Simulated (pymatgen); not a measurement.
# Two forms of Ca₂Pb told apart by their powder lines

Ca₂Pb is shown here in two structures: cubic Fm3̄m with a = 7.603 Å, and orthorhombic Pnma with a = 7.990 Å, b = 5.128 Å and c = 9.574 Å; both cells were computed by DFT. Both are simulations from the crystal structure: Cu Kα radiation (1.5418 Å), from 0° to 45°, kinematic theory, B factors of 1.0 to 1.4 Å². Lines under 1 % of the strongest are left out.

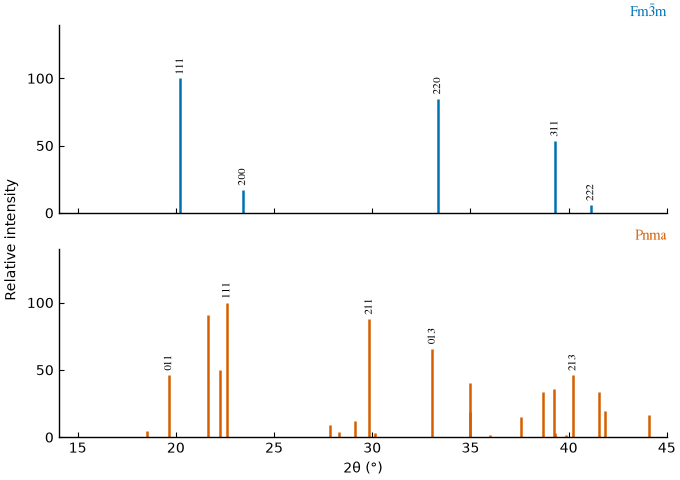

A line at 22.60° (100 %) points to Pnma: Fm3̄m has none within 0.6° of it. The Fm3̄m form takes 36.6 Å³ an atom, the Pnma form 32.7 Å³. The simulation doesn't tell which of the two is stable.

Measured cost of the runs behind these results (pymatgen, X-ray powder pattern, Ca2Pb): 2 runs, 2.6 to 3.1 s each, on 1 thread of Arm Neoverse N1, shared host.
